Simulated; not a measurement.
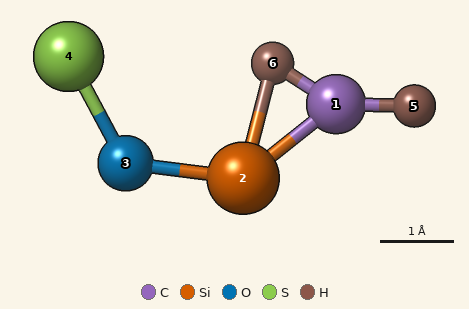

Fig. 1: The structure as given in the input (ball-and-stick view, seen on its broad side; atoms are numbered from 1 in the order of the input). Bond lengths as drawn: C–H 1.06 to 1.08 Å, C–Si 1.66 Å, H–Si 1.70 Å, O–S 1.67 Å and O–Si 1.64 Å.

CH2OSSi: geometry relaxation (part 1 of 2)

- system: CH2OSSi
- method: RKS PBE-D4/def2-SVP

Figures and captions count atoms from 1; the log counts them from 0 in places.

Log
```
Functional definition: PBE
  name "PBE"
  cite "Perdew, Burke & Ernzerhof, Phys. Rev. Lett. 77, 3865 (1996) doi:10.1103/PhysRevLett.77.3865"
  parent pbe
  parameter kappa = 0.804
  parameter beta = 0.06672455060314922
  exchange = pbe_x(kappa = kappa, mu = beta*pi^2/3)
  correlation = pbe_c(beta = beta)
818 factors; their error is unknown
mean field evaluation 1: about -21789.7804 eV, gradient 7.5e1 eV
mean field evaluation 2: about -21739.6621 eV, gradient 1.3e2 eV
mean field evaluation 4: about -21794.5789 eV, gradient 4.7e1 eV
mean field evaluation 8: about -21795.2286 eV, gradient 3.5e1 eV
mean field evaluation 16: about -21803.8405 eV, gradient 7.0e-4 eV
mean field evaluation 32: about -21803.1821 eV, gradient 7.6e0 eV
mean field -21803.84050423 eV, -801.2763593566 hartree, gradient 1.8e-5 eV, S^2 0.000000; 5 other end points of the search recorded, 0 dependent functions left out
the calculation of the forces begins
reference -21803.84053056 eV, -801.2763603241 hartree; 23, 23 occupied and 51, 51 virtual orbitals, 818 factors
relax step   1: F+E_penalty+E_count = -21803.99203217 eV  Δ(F+E_penalty+E_count) = +0.000e0 eV  max|allowed force component| = 3.763e0 eV/Å  Δτ_max = 0.0000 Å  (184 SCF iters, accepted)
these checks for a lower state are left out or cut short: starts, cluster_reference, orbital_swaps, neighbouring_geometries, increment
818 factors; their error is unknown
mean field -21804.58451828 eV, -801.3037013687 hartree, gradient 3.8e-5 eV, S^2 0.000000; 0 other end points of the search recorded, 0 dependent functions left out
[... from here on the field's lines of each further geometry are left out, up to the last ...]
relax step   2: F+E_penalty+E_count = -21804.73707302 eV  Δ(F+E_penalty+E_count) = -7.450e-1 eV  max|allowed force component| = 2.452e0 eV/Å  Δτ_max = 0.1948 Å  (40 SCF iters, accepted)
relax step   3: F+E_penalty+E_count = -21805.18544343 eV  Δ(F+E_penalty+E_count) = -4.484e-1 eV  max|allowed force component| = 1.760e0 eV/Å  Δτ_max = 0.1955 Å  (45 SCF iters, accepted)
relax step   4: F+E_penalty+E_count = -21805.45220312 eV  Δ(F+E_penalty+E_count) = -2.668e-1 eV  max|allowed force component| = 1.834e0 eV/Å  Δτ_max = 0.1946 Å  (41 SCF iters, accepted)
relax step   5: F+E_penalty+E_count = -21805.58098504 eV  Δ(F+E_penalty+E_count) = -1.288e-1 eV  max|allowed force component| = 9.579e-1 eV/Å  Δτ_max = 0.2000 Å  (42 SCF iters, accepted)
relax step   6: F+E_penalty+E_count = -21805.56447645 eV  Δ(F+E_penalty+E_count) = +1.651e-2 eV  max|allowed force component| = 1.300e0 eV/Å  Δτ_max = 0.1948 Å  (42 SCF iters, rejected (line search))
relax step   7: F+E_penalty+E_count = -21805.66225323 eV  Δ(F+E_penalty+E_count) = -8.127e-2 eV  max|allowed force component| = 5.102e-1 eV/Å  Δτ_max = 0.0974 Å  (36 SCF iters, accepted)
relax step   8: F+E_penalty+E_count = -21805.68936408 eV  Δ(F+E_penalty+E_count) = -2.711e-2 eV  max|allowed force component| = 2.950e-1 eV/Å  Δτ_max = 0.0915 Å  (35 SCF iters, accepted)
relax step   9: F+E_penalty+E_count = -21805.69574633 eV  Δ(F+E_penalty+E_count) = -6.382e-3 eV  max|allowed force component| = 1.210e-1 eV/Å  Δτ_max = 0.0499 Å  (35 SCF iters, accepted)
relax step  10: F+E_penalty+E_count = -21805.69845357 eV  Δ(F+E_penalty+E_count) = -2.707e-3 eV  max|allowed force component| = 7.225e-2 eV/Å  Δτ_max = 0.0391 Å  (36 SCF iters, accepted)
relax step  11: F+E_penalty+E_count = -21805.69926496 eV  Δ(F+E_penalty+E_count) = -8.114e-4 eV  max|allowed force component| = 3.791e-2 eV/Å  Δτ_max = 0.0289 Å  (35 SCF iters, accepted)
relax step  12: F+E_penalty+E_count = -21805.69958135 eV  Δ(F+E_penalty+E_count) = -3.164e-4 eV  max|allowed force component| = 3.867e-2 eV/Å  Δτ_max = 0.0126 Å  (38 SCF iters, accepted)
relax step  13: F+E_penalty+E_count = -21805.70059127 eV  Δ(F+E_penalty+E_count) = -1.010e-3 eV  max|allowed force component| = 5.466e-2 eV/Å  Δτ_max = 0.0512 Å  (36 SCF iters, accepted)
relax step  14: F+E_penalty+E_count = -21805.71471396 eV  Δ(F+E_penalty+E_count) = -1.412e-2 eV  max|allowed force component| = 3.440e-1 eV/Å  Δτ_max = 0.1952 Å  (42 SCF iters, accepted)
relax step  15: F+E_penalty+E_count = -21805.82406403 eV  Δ(F+E_penalty+E_count) = -1.094e-1 eV  max|allowed force component| = 6.671e-1 eV/Å  Δτ_max = 0.1946 Å  (39 SCF iters, accepted)
relax step  16: F+E_penalty+E_count = -21806.11209131 eV  Δ(F+E_penalty+E_count) = -2.880e-1 eV  max|allowed force component| = 1.103e0 eV/Å  Δτ_max = 0.1948 Å  (38 SCF iters, accepted)
relax step  17: F+E_penalty+E_count = -21806.56046551 eV  Δ(F+E_penalty+E_count) = -4.484e-1 eV  max|allowed force component| = 1.495e0 eV/Å  Δτ_max = 0.1901 Å  (36 SCF iters, accepted)
relax step  18: F+E_penalty+E_count = -21807.07206338 eV  Δ(F+E_penalty+E_count) = -5.116e-1 eV  max|allowed force component| = 1.181e0 eV/Å  Δτ_max = 0.1956 Å  (37 SCF iters, accepted)
relax step  19: F+E_penalty+E_count = -21807.52550486 eV  Δ(F+E_penalty+E_count) = -4.534e-1 eV  max|allowed force component| = 1.042e0 eV/Å  Δτ_max = 0.1901 Å  (35 SCF iters, accepted)
relax step  20: F+E_penalty+E_count = -21807.58502633 eV  Δ(F+E_penalty+E_count) = -5.952e-2 eV  max|allowed force component| = 8.869e-1 eV/Å  Δτ_max = 0.1946 Å  (36 SCF iters, accepted)
relax step  21: F+E_penalty+E_count = -21807.73697365 eV  Δ(F+E_penalty+E_count) = -1.519e-1 eV  max|allowed force component| = 1.228e0 eV/Å  Δτ_max = 0.2000 Å  (35 SCF iters, accepted)
relax step  22: F+E_penalty+E_count = -21807.85875899 eV  Δ(F+E_penalty+E_count) = -1.218e-1 eV  max|allowed force component| = 9.242e-1 eV/Å  Δτ_max = 0.1952 Å  (35 SCF iters, accepted)
relax step  23: F+E_penalty+E_count = -21807.79379400 eV  Δ(F+E_penalty+E_count) = +6.496e-2 eV  max|allowed force component| = 1.540e0 eV/Å  Δτ_max = 0.1958 Å  (34 SCF iters, rejected (line search))
relax step  24: F+E_penalty+E_count = -21807.94705695 eV  Δ(F+E_penalty+E_count) = -8.830e-2 eV  max|allowed force component| = 3.826e-1 eV/Å  Δτ_max = 0.0707 Å  (30 SCF iters, accepted)
relax step  25: F+E_penalty+E_count = -21807.95182347 eV  Δ(F+E_penalty+E_count) = -4.767e-3 eV  max|allowed force component| = 2.402e-1 eV/Å  Δτ_max = 0.0385 Å  (30 SCF iters, accepted)
the calculation of the forces begins
reference -21807.78848708 eV, -801.4214450503 hartree; 23, 23 occupied and 51, 51 virtual orbitals, 818 factors
relax step  26: F+E_penalty+E_count = -21807.95534901 eV  Δ(F+E_penalty+E_count) = -3.526e-3 eV  max|allowed force component| = 2.302e-2 eV/Å  Δτ_max = 0.0219 Å  (29 SCF iters, accepted)
818 factors; their error is unknown
mean field evaluation 256: about -21807.8494 eV, gradient 3.3e-2 eV
```

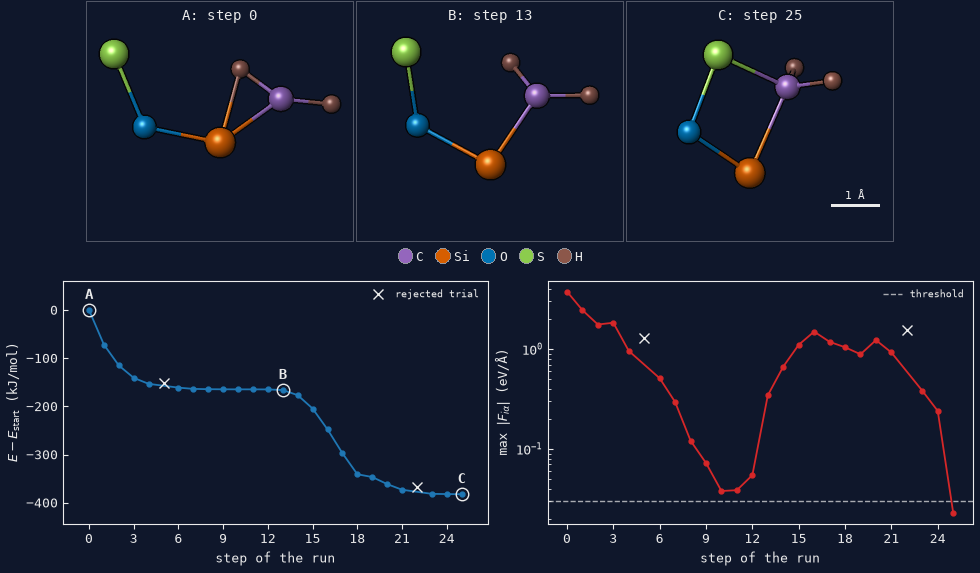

Fig. 2: Frames of the relaxation (ball-and-stick view, seen at a tilt) above the curves, on which the letters mark them (the first geometry is step 0 here and step 1 in the log).

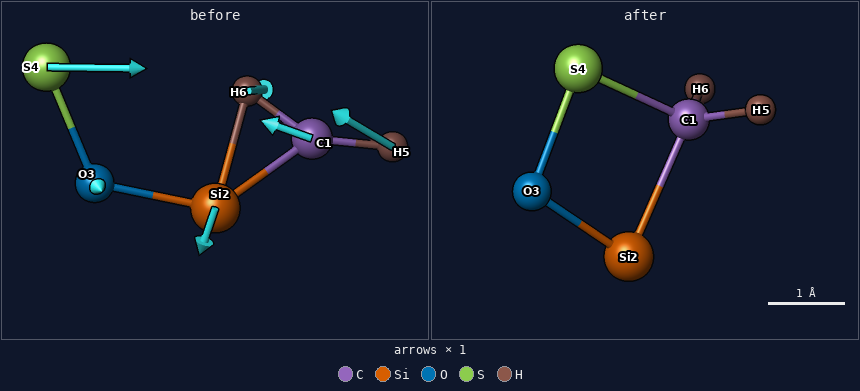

Fig. 3: Before (left) and after (right) the relaxation, at one scale (ball-and-stick view, seen at a tilt). The teal arrows give the displacements, at true length. The energy falls by 382.4 kJ/mol in 25 geometry steps. The largest force component goes from 3.8 to 0.023 eV/Å. The line search rejected the trial steps at points 5, 22 (counted from 0) and went back. S4 moves most after the best rigid fit: 1.34 Å. By element the largest moves are S 1.34 Å, H 1.28 Å, C 0.75 Å, Si 0.75 Å, O 0.30 Å. Distances before and after: C1–S4 3.757 → 1.817 Å, Si2–H6 1.697 → 2.654 Å, C1–Si2 1.658 → 1.975 Å, Si2–O3 1.638 → 1.728 Å. New bonds form: C1–S4 (3.76 → 1.82 Å). Among the angles that change: C1–Si2–O3 132.5° → 82.3°, Si2–C1–H6 73.6° → 115.7°, H5–C1–H6 147.9° → 108.8°. (Atoms are counted from 1 in the order of the input.)

```
mean field -21807.78845930 eV, -801.4214440294 hartree, gradient 1.9e-5 eV, S^2 0.000000; 1 other end points of the search recorded, 0 dependent functions left out
the calculation of the forces begins
reference -21807.78848708 eV, -801.4214450503 hartree; 23, 23 occupied and 51, 51 virtual orbitals, 818 factors
Total energy: -21807.95537679 eV, -801.4275781339 hartree
Atom 0 at     0.424686     0.406726    -0.739911 Å, force     0.023020    -0.002403    -0.004932 eV/Å
Atom 1 at    -0.691075    -1.203585    -0.986864 Å, force    -0.009884     0.012479    -0.003549 eV/Å
Atom 2 at    -0.545008    -1.284951     0.733340 Å, force     0.001823    -0.014079     0.016560 eV/Å
Atom 3 at     0.435273     0.106689     1.051900 Å, force    -0.009949     0.006111    -0.015649 eV/Å
Atom 4 at     1.434032     0.349408    -1.204058 Å, force     0.001727     0.005687     0.002893 eV/Å
Atom 5 at    -0.048313     1.370998    -1.028616 Å, force    -0.006738    -0.007795     0.004675 eV/Å
Dipole moment:     0.163665     0.292939    -0.295531 e Å
```

Trajectory as extended XYZ (Å, eV, eV/Å), 26 frames, from step=1 to step=26
```
6
Properties=species:S:1:pos:R:3:forces:R:3 step=1 energy=-21803.99203
C     0.6505    0.4466   -1.4489    0.1888  -0.8063  -1.4743
Si   -0.1324   -0.8349   -0.7453   -0.3264  -3.7634  -1.2435
O    -0.7611   -1.0629    0.7502   -1.2980  -0.0386  -0.1569
S    -0.2705   -0.2457    2.1268    0.7016   0.4043   1.0650
H     1.1022    0.6984   -2.3995    0.1623   0.6448   0.0566
H     0.4209    0.7437   -0.4576    0.5718   3.5592   1.7532
6
Properties=species:S:1:pos:R:3:forces:R:3 step=2 energy=-21804.73707
C     0.6808    0.4084   -1.4450   -0.2927  -0.1868   0.9299
Si   -0.0740   -0.9149   -0.7291   -0.1946  -2.4519  -0.7129
O    -0.8655   -0.9903    0.7353   -0.1603   0.5163   0.3178
S    -0.1835   -0.3350    2.1627    0.0619  -0.1245   0.0517
H     1.1350    0.6753   -2.3942    0.0372   0.4573   0.0000
H     0.3168    0.9017   -0.5039    0.5485   1.7897  -0.5864
6
Properties=species:S:1:pos:R:3:forces:R:3 step=3 energy=-21805.18544
C     0.7062    0.3597   -1.3983   -0.5374   1.0304   1.7604
Si   -0.0516   -1.0267   -0.7312   -0.4239  -1.1821  -0.4921
O    -0.9168   -0.9340    0.7237    0.8517   0.5556   0.6853
S    -0.1349   -0.3993    2.1734   -0.4912  -0.2900  -0.5614
H     1.1259    0.6686   -2.3595   -0.0300   0.0186  -0.0135
H     0.2809    1.0771   -0.5824    0.6309  -0.1324  -1.3787
6
Properties=species:S:1:pos:R:3:forces:R:3 step=4 energy=-21805.45220
C     0.7207    0.3402   -1.3108   -0.8046   1.8342   1.5351
Si   -0.1356   -1.1006   -0.7981   -0.3952  -0.7147  -0.1260
O    -0.8852   -0.9352    0.7350    0.9660   0.5267   0.6256
S    -0.0799   -0.4189    2.1677   -0.5909  -0.3275  -0.8346
H     1.1654    0.6377   -2.2690    0.0065  -0.1844  -0.1646
H     0.2242    1.2222   -0.6991    0.8182  -1.1343  -1.0355
6
Properties=species:S:1:pos:R:3:forces:R:3 step=5 energy=-21805.58099
C     0.6041    0.3938   -1.2800   -0.0556   0.2521   0.9579
Si   -0.2106   -1.1596   -0.8500    0.1677   0.3392  -0.2086
O    -0.8260   -0.9169    0.7341    0.3362   0.1193   0.6866
S    -0.0108   -0.4416    2.1375   -0.4258  -0.1270  -0.8003
H     1.2880    0.5528   -2.1357   -0.3941   0.0421  -0.1269
H     0.1649    1.3168   -0.7801    0.3716  -0.6256  -0.5087
6
Properties=species:S:1:pos:R:3:forces:R:3 step=6 energy=-21805.56448 accepted=F
C     0.7262    0.3739   -1.1295   -0.5245   1.0524  -1.2997
Si   -0.2177   -1.1596   -0.8760    0.2031   0.0687   0.3724
O    -0.8265   -0.9555    0.7224    0.2718   0.2640   0.2098
S    -0.0287   -0.4002    2.0892   -0.2586  -0.2160  -0.5192
H     1.1712    0.5530   -2.1823   -0.3169  -0.2535   1.2350
H     0.1852    1.3337   -0.7980    0.6252  -0.9155   0.0015
```

Run time: a run of the calculation behind this (6 atoms in its input) took 55 s of wall time on 2 threads of Intel Xeon Platinum 8259CL. Launch command: `dft run in.yaml --threads 2 --pin off --events-out ev --progress --plain --max-ram 4352MiB`. The host was shared, so the time is rough. The program was a development build.
